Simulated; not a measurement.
## Phonons of LiPd (Pm-3m) against volume

Aim: how the phonons of LiPd (Pm-3m) shift with volume, and the thermal expansion that follows.

Main program and level: unnamed code; DFT PBEsol, scalar-relativistic, plane waves, PAW; PAW set soft_1.

## (1) The structure

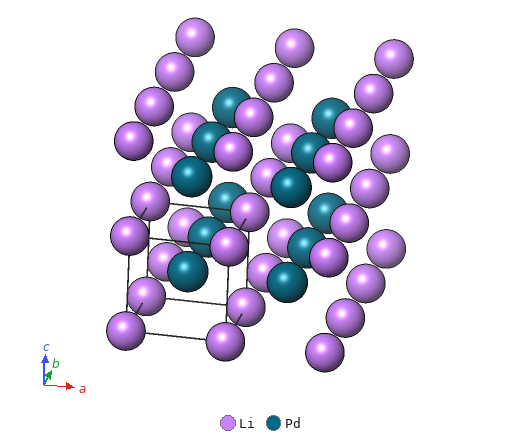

The cell as given, slightly off an axis (lithium purple, palladium blue). 2×3×2 cells are drawn. Some periodic images of atoms are drawn too.

## (2) Phonons on a q mesh

The cell comes from relaxations at this level that are not shown. Stability and thermal properties need the whole zone. Linear response on a 4×4×4 q mesh gives force constants as far as a supercell of that size would.

input.yaml reads:

```yaml
crystal:
  lattice:
    - [2.9382761439, 0.0, 0.0]
    - [0.0, 2.9382761439, 0.0]
    - [0.0, 0.0, 2.9382761439]
  atoms:
    - { symbol: Li, position: [0.0, 0.0, 0.0] }
    - { symbol: Pd, position: [0.5, 0.5, 0.5] }
kpoints:
  mp_grid: { grid: [16, 16, 16] }
hamiltonian:
  xc: pbesol
  pseudopotentials: { kind: paw, paw: { folder: soft_1 }, xc_functional: pbe }
scf:
  occupations: { method: methfessel_paxton, width: 0.2 }
output:
  eigenvalues: true
phonons:
  method: dfpt
  qmesh: [4, 4, 4]
  temperatures: { t_max: 1000, t_step: 50 }
  qpath:
    path:
      - [[0.0, 0.0, 0.0], [0.0, 0.5, 0.0], [0.5, 0.5, 0.0], [0.0, 0.0, 0.0], [0.5, 0.5, 0.5], [0.0, 0.5, 0.0]]
      - [[0.5, 0.5, 0.5], [0.5, 0.5, 0.0]]
    npoints: 10
```

Started as:

```
$ dft run input.yaml --threads 4 --pin off --max-ram 10240MiB --backend cpu --events-out ev --progress --plain --runs-dir out
```

Numbers of over 12 decimals in the logs are rounded to 6 here.

What it wrote:

```text
Engine: dft, aarch64-unknown-linux-gnu
Pseudopotentials: kind: paw
Pseudopotential: Li, paw, valence charge 3, recommended cutoff 420 eV (normal), soft_1/Li.paw
Pseudopotential: Pd, paw, valence charge 18, recommended cutoff 420 eV (normal), soft_1/Pd.paw
Functional definition: PBEsol
  exchange = pbesol_x
  correlation = pbesol_c
Crystal: 2 atoms, lattice volume = 25.368 Å³
Basis set: ecut = 420 eV, 485 PW (Γ), exchange–correlation on 40×40×40 points (8 copies of the dense FFT grid, shifted against one another)
Bands: 15, of which v1, the nominal top of the filled ones, is band 11 counted from 1 (10 counted from 0)
Symmetry: 48 space group operations
k-points: 165 of 4096
Non-local potential: Li, projectors of the file, l = 0: 3, l = 1: 2, l = 2: 1
Non-local potential: Pd, projectors of the file, l = 0: 2, l = 1: 2, l = 2: 2, l = 3: 1
PAW form: soft (Blöchl's): semilocal exchange-correlation on the pseudo side does not see the compensation charge
PAW frozen core: Pd, regenerated for the run's functional, and the local potential with it (the file was generated under x = pbe(κ = 0.804, μ = 0.219515), c = pbe(β = 0.066725))
PAW one-centre angular grid: Li, 110 points (default); XC on 64 Gauss nodes
PAW one-centre angular grid: Pd, 590 points (default); XC on 64 Gauss nodes
Initial density: superposition of atomic densities (chi_scale 0.1, normalization cell, long waves kept (reshape's long-wave potential 0.00 eV rms))
Initial wavefunctions: pseudopotential atomic-orbital guess
Functional: x = pbesol(κ = 0.804, μ = 0.123457), c = pbesol(β = 0.046)
SCF iter   1: F=—  HF=-7113.814323 eV  |F-HF|=—  |Δ(HF+E_count)|=         —  Δρ=2.31e-1  dr2=1.82e1  ethr=3.10e-3  ⟨swp⟩=5.1  Hψ=10894  notcnv=0
preconditioner: auto → none  [metal: Δε(μ)=0.011 eV  Ē_g=9.489 eV  σ=0.200 eV  W_gap=0.05  n_scr=6 (ndim 8)  ℏωp=24.5 eV  f_vac=0.000  D(μ)=1.96/eV (n_scr^D=26)  sad-step TF]
SCF iter   2: F=—  HF=-7111.865490 eV  |F-HF|=—  |Δ(HF+E_count)|=    1.95e0  S|Δr|=    0.00e0  Δρ=1.45e-1  dr2=7.60e0  ethr=3.10e-3  ⟨swp⟩=2.4  Hψ=5440  notcnv=0  defer=34
SCF iter   3: F=—  HF=-7110.449002 eV  |F-HF|=—  |Δ(HF+E_count)|=    1.42e0  S|Δr|=    0.00e0  Δρ=2.47e-2  dr2=1.69e-1  ethr=3.10e-3  ⟨swp⟩=2.8  Hψ=4593  notcnv=0  defer=34
SCF iter   4: F=—  HF=-7110.419526 eV  |F-HF|=—  |Δ(HF+E_count)|=   2.95e-2  S|Δr|=    0.00e0  Δρ=2.61e-3  dr2=1.35e-3  ethr=8.06e-4  ⟨swp⟩=1.7  Hψ=3905  notcnv=0  defer=42
SCF iter   5: F=—  HF=-7110.419340 eV  |F-HF|=—  |Δ(HF+E_count)|=   1.86e-4  S|Δr|=    0.00e0  Δρ=6.52e-4  dr2=5.88e-5  ethr=6.44e-6  ⟨swp⟩=2.3  Hψ=3322  notcnv=0  defer=42
SCF iter   6: F=—  HF=-7110.419320 eV  |F-HF|=—  |Δ(HF+E_count)|=   1.99e-5  S|Δr|=    0.00e0  Δρ=9.77e-5  dr2=9.69e-7  ethr=2.80e-7  ⟨swp⟩=1.4  Hψ=2669  notcnv=0  defer=42
SCF iter   7: F=—  HF=-7110.419322 eV  |F-HF|=—  |Δ(HF+E_count)|=   2.01e-6  S|Δr|=    0.00e0  Δρ=3.83e-6  dr2=3.14e-9  ethr=4.62e-9  ⟨swp⟩=2.7  Hψ=4314  notcnv=0  defer=42
SCF iter   8: F=-7110.419322 eV  HF=-7110.419322 eV  |F-HF|=1.82e-12  |Δ(HF+E_count)|=  4.10e-10  S|Δr|=    0.00e0  Δρ=2.18e-7  dr2=8.53e-12  ethr=1.00e-12  ⟨swp⟩=5.4  Hψ=11459  notcnv=0
SCF 1 converged in 8 iterations: F = -7110.419322 eV  dr2 = 8.53e-12
  greatest PAW one-centre occupation: 1.000 electrons in one spin orbital (limit 2), on the Li atom at site 0 (counted from 0), in its partial waves of l = 0
phonons: the bands overlap, so this run is a metal and interpolates without the dipole-dipole term. If the crystal is really an insulator or semiconductor, its LO-TO splitting is missing
NSCF: frozen V_eff on 165 k-points
WARN: eigensolver did not converge in 2 slots of this pass, the one above among them; of largest residual over every band (k=109): 1 band(s) unlocked (lowest unlocked band 14, counted from 0; max residual 8.72e-5 eV among the unlocked bands, 8.72e-5 eV over every band); of lowest unlocked band (k=109): band 14
NSCF: frozen V_eff on 405 k-points
DFPT response loops at q = (0, 0, 0) (fractional): preconditioner auto → Kerker (q_TF=auto, 2.644 Å⁻¹) (partly filled bands, converged f_vac=0.000); β = 1.00, the filter's whole step (`scf.mixing.beta` (0.50) is not read by the response loops under this deck's `scf.mixing.preconditioner`; to damp them name `kerker` or `kerker_dos`, under which they read `scf.mixing.beta`, and type it under 1.00, their step now; both keys bind the ground state too); Broyden in place of MSR1
NSCF: frozen V_eff on 2592 k-points
DFPT response loops at q = (0, 0, 0.25) (fractional): mixed as the last ones told, above
NSCF: frozen V_eff on 1458 k-points
DFPT response loops at q = (0, 0, -0.5) (fractional): mixed as the last ones told, above
NSCF: frozen V_eff on 4608 k-points
DFPT response loops at q = (0, 0.25, 0.25) (fractional): mixed as the last ones told, above
NSCF: frozen V_eff on 2592 k-points
DFPT response loops at q = (0, 0.25, -0.5) (fractional): mixed as the last ones told, above
NSCF: frozen V_eff on 1458 k-points
DFPT response loops at q = (0, -0.5, -0.5) (fractional): mixed as the last ones told, above
NSCF: frozen V_eff on 4352 k-points
DFPT response loops at q = (0.25, 0.25, 0.25) (fractional): mixed as the last ones told, above
NSCF: frozen V_eff on 4608 k-points
DFPT response loops at q = (0.25, 0.25, -0.5) (fractional): mixed as the last ones told, above
NSCF: frozen V_eff on 2592 k-points
DFPT response loops at q = (0.25, -0.5, -0.5) (fractional): mixed as the last ones told, above
NSCF: frozen V_eff on 810 k-points
DFPT response loops at q = (-0.5, -0.5, -0.5) (fractional): mixed as the last ones told, above
SCF converged after 8 iterations
Stability not checked: this state was not tested for a lower state beside it, because cold or Methfessel-Paxton smearing, or corrected tetrahedra, fill the levels in a way that the test cannot read (fill_not_monotonic; see scf.lower_state_search)
Free energy (F): -7110.419322 eV
Harris-Foulkes:  -7110.419322 eV  (|F-HF|=1.82e-12)
Internal energy: -7110.419889 eV  (E = F + TS)
E sigma→0 (E₀):  -7110.419463 eV
Entropy (-TS):   0.000567 eV (0.284 meV/atom)
Fermi energy:    12.273432 eV
--- Per-component energies (eV) ---
  E_band       = -317.026415
  E_kinetic    = 469.340241
  E_local      = -2472.548780  (includes V_loc(G=0)·N_el)
  E_nonlocal   = 353.585081
  E_hartree    = 982.602413
  E_xc         = -147.194033
  E_vxc        = -187.089776  (∫ρ·V_xc dr)
  E_paw        = -3769.139174  (= ΣΔE_a)
  E_vpaw       = -445.518534  (= ΣTr[D̂ρ^β])
  E_aug_tail   = 0.000489  (compensation charges beyond the density's cutoff)
  E_ewald      = -2527.368651
  E_core_change = 0.302525  (= ΣΔE_core)
  E_smearing   = 0.000567  (= −TS)
  E_closure    = -0.000000  (closes the sum)
  Σ components = -7110.419322   (vs F -7110.419322, Δ=0.00e0)
--- Band table (eV; the first three rows and the last of 165) ---
  k-point 0: bands = [... 7 lower, 8.7728, 11.4901, 11.4901, 11.4901, 21.3814, 21.3814, 21.3814, 27.6152]
  k-point 1: bands = [... 7 lower, 8.8130, 11.4414, 11.4414, 11.4939, 21.0134, 21.5054, 21.5054, 27.5337]
  k-point 2: bands = [... 7 lower, 8.9428, 11.3069, 11.3069, 11.5047, 20.1182, 21.8662, 21.8662, 27.3029]
  k-point 164: bands = [... 7 lower, 8.6069, 12.3395, 12.3395, 19.0246, 19.0246, 19.0246, 21.8809, 21.8809]
--- Phonons (Γ-DFPT): 2 representative perturbations + reference (Σ response iterations 7) ---
  ASR residual: 3.998e-5 → 0.000e0 eV/Å²; symmetrization residual: 1.007e-8 eV/Å²
  ASR residual per site (eV/Å²): 2.44e-5 4.00e-5
  Γ frequencies (cm⁻¹): 0.00 0.00 0.00 393.26 393.26 393.26
--- Phonons (arbitrary-q DFPT): 10 irreducible q on the 4×4×4 mesh ---
  q = [0.0000, 0.0000, 0.0000] (star 1, of the zone-centre solve; hermiticity 5.44e-9, symmetrization 3.92e-12): -0.00 0.00 0.00 393.26 393.26 393.26
  q = [0.0000, 0.0000, 0.2500] (star 6, 4 solved perturbations in 4032 linear systems a pass and spin channel, the states on 1296 of 4096 k-point pairs; hermiticity 6.17e-8, symmetrization 4.09e-13): 68.37 68.37 92.57 385.11 385.11 428.80
  q = [0.0000, 0.0000, -0.5000] (star 3, 4 solved perturbations in 2268 linear systems a pass and spin channel, the states on 729 of 4096 k-point pairs; hermiticity 9.10e-8, symmetrization 7.81e-8): 100.52 100.52 129.38 374.25 374.25 456.78
  q = [0.0000, 0.2500, 0.2500] (star 12, 4 solved perturbations in 7056 linear systems a pass and spin channel, the states on 2304 of 4096 k-point pairs; hermiticity 7.59e-8, symmetrization 3.50e-13): 54.46 86.62 116.43 379.92 413.53 415.58
  q = [0.0000, 0.2500, -0.5000] (star 12, 6 solved perturbations on 1296 of 4096 k-point pairs; hermiticity 7.41e-8, symmetrization 1.49e-8): 97.45 103.45 105.10 373.78 403.79 440.18
  q = [0.0000, -0.5000, -0.5000] (star 3, 4 solved perturbations in 2268 linear systems a pass and spin channel, the states on 729 of 4096 k-point pairs; hermiticity 4.15e-8, symmetrization 1.43e-12): 85.27 85.27 104.64 374.29 430.46 430.46
  q = [0.2500, 0.2500, 0.2500] (star 8, 2 solved perturbations on 2176 of 4096 k-point pairs; hermiticity 8.74e-8, symmetrization 1.77e-12): 89.06 89.06 109.97 407.87 407.87 408.46
  q = [0.2500, 0.2500, -0.5000] (star 12, 4 solved perturbations in 7056 linear systems a pass and spin channel, the states on 2304 of 4096 k-point pairs; hermiticity 2.31e-8, symmetrization 1.22e-8): 94.88 104.31 121.96 395.97 405.37 433.91
  q = [0.2500, -0.5000, -0.5000] (star 6, 4 solved perturbations in 4032 linear systems a pass and spin channel, the states on 1296 of 4096 k-point pairs; hermiticity 1.44e-8, symmetrization 3.29e-9): 111.11 111.11 127.54 403.41 427.85 427.85
  q = [-0.5000, -0.5000, -0.5000] (star 1, 2 solved perturbations on 405 of 4096 k-point pairs; hermiticity 1.28e-9, symmetrization 6.41e-10): 140.80 140.80 140.80 429.43 429.43 429.43
  sum rule: each row above includes the acoustic sum rule's correction from the zone centre's row sums; it moved no ω² by more than (0.98 cm⁻¹)²
  mesh force constants: q→R imaginary residual 2.96e-18; ASR residual 3.998e-5 → 0.000e0 eV/Å²; symmetrization residual 7.105e-15 eV/Å²
  interpolated dispersion: 62 rows × 6 modes
  density of states and harmonic sums: on the 24×24×24 q-mesh, interpolated from the force constants of a 4×4×4 supercell (no non-analytic term)
  largest difference from the sums on the solved wave vectors: F 1.35e-2 eV, S 1.76e-5 and C_V 4.02e-6 eV/K
  zero-point energy: 0.093930 eV/cell   skipped modes (ω ≤ 0): 3   left out of the sums: 3.62e-5 of the cell's modes: C_V's classical limit lies that fraction below 3 k_B per atom; for a crystal, a wire or a layer, F and S can be off by more, and a phonons.interpolated_qmesh denser along its periods is the remedy for the sampling
```

It took 4 min on 4 threads of Arm Neoverse V2, shared host; peak memory 2 GiB; 15 min of CPU time.

The column dr2 measures how far the density is from self-consistency, as an energy; F and HF (Harris–Foulkes) agree once it is small.

This step gave:

* volume per atom: 12.68 Å³
* gap on the k-mesh: 0 eV
* sum-rule residual before enforcement: 4.00e-5 eV/Å²
* lowest frequency on the path: 0 cm⁻¹
* point group: m-3m
* highest frequency on the path or at a solved wavevector: 456.8 cm⁻¹
* mean frequency: 252.5 cm⁻¹
* Debye temperature (second moment): 552 K
* logarithmic mean frequency: 196.2 cm⁻¹
* highest optical mode at the zone centre (no LO-TO term): 393.3 cm⁻¹
* lowest optical zone-centre mode: 393.3 cm⁻¹
* lowest mode on the q mesh (acoustic modes at Γ apart): 54.46 cm⁻¹
* zero-point energy per atom: 46.96 meV
* heat capacity at 300 K: 21.39 J/(mol atoms K)
* vibrational entropy at 300 K: 28.40 J/(mol atoms K)
* edges of the widest gap between branches, on path and mesh: 140.8, 373.8 cm⁻¹

Frequencies (cm⁻¹) solved at each irreducible wavevector; negative means imaginary. Frequencies by wavevector, by row:

| q in reciprocal lattice units | star | mode 1 | mode 2 | mode 3 | mode 4 | mode 5 | mode 6 |
| --- | --- | --- | --- | --- | --- | --- | --- |
| 0 0 0 | 1 | 0 | 0 | 0 | 393.3 | 393.3 | 393.3 |
| 0 0 0.25 | 6 | 68.4 | 68.4 | 92.6 | 385.1 | 385.1 | 428.8 |
| 0 0 -0.5 | 3 | 100.5 | 100.5 | 129.4 | 374.2 | 374.2 | 456.8 |
| 0 0.25 0.25 | 12 | 54.5 | 86.6 | 116.4 | 379.9 | 413.5 | 415.6 |
| 0 0.25 -0.5 | 12 | 97.5 | 103.5 | 105.1 | 373.8 | 403.8 | 440.2 |
| 0 -0.5 -0.5 | 3 | 85.3 | 85.3 | 104.6 | 374.3 | 430.5 | 430.5 |
| 0.25 0.25 0.25 | 8 | 89.1 | 89.1 | 110 | 407.9 | 407.9 | 408.5 |
| 0.25 0.25 -0.5 | 12 | 94.9 | 104.3 | 122 | 396 | 405.4 | 433.9 |
| 0.25 -0.5 -0.5 | 6 | 111.1 | 111.1 | 127.5 | 403.4 | 427.9 | 427.9 |
| -0.5 -0.5 -0.5 | 1 | 140.8 | 140.8 | 140.8 | 429.4 | 429.4 | 429.4 |

Symmetry leaves 10 wavevectors to solve. The lowest mode among them, the acoustic zeros apart, lies at q = (0, 0.25, 0.25) and is real, 54.5 cm⁻¹.

## (3) Relaxing at another volume, volume ratio 0.97

The volume is scaled by 0.97 and held; symmetry leaves nothing to relax, so this is a single point. The modes can then be followed against volume.

input.yaml, the sections that differ from step 2:

```yaml
crystal:
  lattice:
    - [2.9085945575, 0.0, 0.0]
    - [0.0, 2.9085945575, 0.0]
    - [0.0, 0.0, 2.9085945575]
  atoms:
    - { symbol: Li, position: [0.0, 0.0, 0.0] }
    - { symbol: Pd, position: [0.5, 0.5, 0.5] }
output:
  forces: true
  stress: true
  eigenvalues: true
# kpoints, hamiltonian, scf: as in step 2
# phonons: removed
```

What it wrote:

```text
[...]
Crystal: 2 atoms, lattice volume = 24.606 Å³
Basis set: ecut = 420 eV, 461 PW (Γ), exchange–correlation on 40×40×40 points (8 copies of the dense FFT grid, shifted against one another)
Bands: 15, of which v1, the nominal top of the filled ones, is band 11 counted from 1 (10 counted from 0)
Symmetry: 48 space group operations
[...]
k-points: 165 of 4096
[...]
--- Band table (eV; the first three rows and the last of 165) ---
  k-point 0: bands = [... 7 lower, 9.1447, 11.9966, 11.9966, 11.9966, 22.0253, 22.0253, 22.0253, 28.4171]
  k-point 1: bands = [... 7 lower, 9.1869, 11.9451, 11.9451, 12.0006, 21.6583, 22.1534, 22.1534, 28.3259]
  k-point 2: bands = [... 7 lower, 9.3239, 11.8031, 11.8031, 12.0120, 20.7626, 22.5258, 22.5258, 28.0689]
  k-point 164: bands = [... 7 lower, 8.9710, 12.8874, 12.8874, 19.6693, 19.6693, 19.6693, 22.6074, 22.6074]
[key lines of the parts left out:]
SCF converged after 7 iterations
Free energy (F): -7110.412866 eV
Fermi energy:    12.801634 eV
P = ⅓ Tr σ = 2.8036 GPa (28.036 kbar)
```

Run time: 0.82 s. Hardware: 4 threads; peak memory 0.33 GiB.

This step gave:

* pressure: 2.804 GPa
* volume per atom: 12.30 Å³

The run ends at a pressure of 2.80 GPa.

## (4) Phonons at the other volume, volume ratio 0.97

The phonons are repeated at this volume on the same k and q meshes.

Changes to input.yaml since step 3:

```diff
@@ -16,4 +16,11 @@
 output:
-  forces: true
-  stress: true
   eigenvalues: true
+phonons:
+  method: dfpt
+  qmesh: [4, 4, 4]
+  temperatures: { t_max: 1000, t_step: 50 }
+  qpath:
+    path:
+      - [[0.0, 0.0, 0.0], [0.0, 0.5, 0.0], [0.5, 0.5, 0.0], [0.0, 0.0, 0.0], [0.5, 0.5, 0.5], [0.0, 0.5, 0.0]]
+      - [[0.5, 0.5, 0.5], [0.5, 0.5, 0.0]]
+    npoints: 10
```

What it wrote:

```text
[...]
Crystal: 2 atoms, lattice volume = 24.606 Å³
Basis set: ecut = 420 eV, 461 PW (Γ), exchange–correlation on 40×40×40 points (8 copies of the dense FFT grid, shifted against one another)
Bands: 15, of which v1, the nominal top of the filled ones, is band 11 counted from 1 (10 counted from 0)
Symmetry: 48 space group operations
k-points: 165 of 4096
[...]
SCF iter   1: F=—  HF=-7113.792056 eV  |F-HF|=—  |Δ(HF+E_count)|=         —  Δρ=2.33e-1  dr2=1.78e1  ethr=3.10e-3  ⟨swp⟩=5.1  Hψ=10858  notcnv=0
[...]
SCF iter   8: F=-7110.412866 eV  HF=-7110.412866 eV  |F-HF|=9.09e-13  |Δ(HF+E_count)|=  5.18e-10  S|Δr|=    0.00e0  Δρ=2.10e-7  dr2=5.31e-12  ethr=1.00e-12  ⟨swp⟩=5.3  Hψ=11525  notcnv=0
SCF 1 converged in 8 iterations: F = -7110.412866 eV  dr2 = 5.31e-12
[...]
NSCF: frozen V_eff on 165 k-points
[...]
SCF converged after 8 iterations
[...]
Free energy (F): -7110.412866 eV
[...]
Internal energy: -7110.413432 eV  (E = F + TS)
E sigma→0 (E₀):  -7110.413008 eV
Entropy (-TS):   0.000566 eV (0.283 meV/atom)
Fermi energy:    12.801611 eV
[...]
--- Band table (eV; the first three rows and the last of 165) ---
  k-point 0: bands = [... 7 lower, 9.1447, 11.9965, 11.9965, 11.9965, 22.0253, 22.0253, 22.0253, 28.4171]
  k-point 1: bands = [... 7 lower, 9.1869, 11.9451, 11.9451, 12.0005, 21.6583, 22.1534, 22.1534, 28.3259]
  k-point 2: bands = [... 7 lower, 9.3238, 11.8030, 11.8030, 12.0119, 20.7626, 22.5258, 22.5258, 28.0689]
  k-point 164: bands = [... 7 lower, 8.9710, 12.8873, 12.8873, 19.6693, 19.6693, 19.6693, 22.6074, 22.6074]
[...]
ASR residual: 5.093e-5 → 0.000e0 eV/Å²; symmetrization residual: 5.661e-9 eV/Å²
  ASR residual per site (eV/Å²): 2.69e-5 5.09e-5
  Γ frequencies (cm⁻¹): 0.00 0.00 0.00 410.05 410.05 410.05
--- Phonons (arbitrary-q DFPT): 10 irreducible q on the 4×4×4 mesh ---
[...]
interpolated dispersion: 62 rows × 6 modes
[...]
```

It took 3.9 min on 4 threads; peak memory 2 GiB; 15 min of CPU time.

Numbers from this step:

| Quantity | Value |
| --- | --- |
| sum-rule residual before enforcement | 5.09e-5 eV/Å² |
| highest frequency on the path or at a solved wavevector | 474.1 cm⁻¹ |
| mean frequency | 264.1 cm⁻¹ |
| Debye temperature (second moment) | 575 K |
| logarithmic mean frequency | 206.6 cm⁻¹ |
| highest optical mode at the zone centre (no LO-TO term) | 410.1 cm⁻¹ |
| lowest optical zone-centre mode | 410.1 cm⁻¹ |
| lowest mode on the q mesh (acoustic modes at Γ apart) | 60.92 cm⁻¹ |
| zero-point energy per atom | 49.11 meV |
| heat capacity at 300 K | 21.14 J/(mol atoms K) |
| vibrational entropy at 300 K | 27.27 J/(mol atoms K) |
| edges of the widest gap between branches, on path and mesh | 151.1, 389.1 cm⁻¹ |

Frequencies (cm⁻¹) solved at each irreducible wavevector; negative means imaginary. Frequencies by wavevector, by row:

| q in reciprocal lattice units | star | mode 1 | mode 2 | mode 3 | mode 4 | mode 5 | mode 6 |
| --- | --- | --- | --- | --- | --- | --- | --- |
| 0 0 0 | 1 | 0 | 0 | 0 | 410.1 | 410.1 | 410.1 |
| 0 0 0.25 | 6 | 70.5 | 70.5 | 100.8 | 401.1 | 401.1 | 446 |
| 0 0 -0.5 | 3 | 103.7 | 103.7 | 140.8 | 389.3 | 389.3 | 474.1 |
| 0 0.25 0.25 | 12 | 60.9 | 89.1 | 124.4 | 395.6 | 431.3 | 431.9 |
| 0 0.25 -0.5 | 12 | 103.5 | 106.3 | 115 | 389.1 | 420.6 | 458.1 |
| 0 -0.5 -0.5 | 3 | 93.8 | 93.8 | 107 | 389.9 | 449.1 | 449.1 |
| 0.25 0.25 0.25 | 8 | 95.6 | 95.6 | 116.7 | 424.6 | 424.6 | 425.3 |
| 0.25 0.25 -0.5 | 12 | 100.2 | 113.8 | 129.4 | 411.1 | 422.7 | 451.4 |
| 0.25 -0.5 -0.5 | 6 | 120 | 120 | 134.7 | 419.1 | 445.1 | 445.1 |
| -0.5 -0.5 -0.5 | 1 | 151.1 | 151.1 | 151.1 | 445.2 | 445.2 | 445.2 |

The highest optical mode at the zone centre (no LO-TO term) is 410.1 cm⁻¹, +16.8 cm⁻¹ against the base run.

(Part 1 of 2 ends here.)

[Logs are printed without paths, hosts, clocks, repeated set-up lines and the standing remarks that a program may print on its own settings, such as how far it seeks lower states.]

[Hosts, paths, dates, database ids (printed as entryN), source tags and the programs' standing remarks are cut or masked in the printed files.]
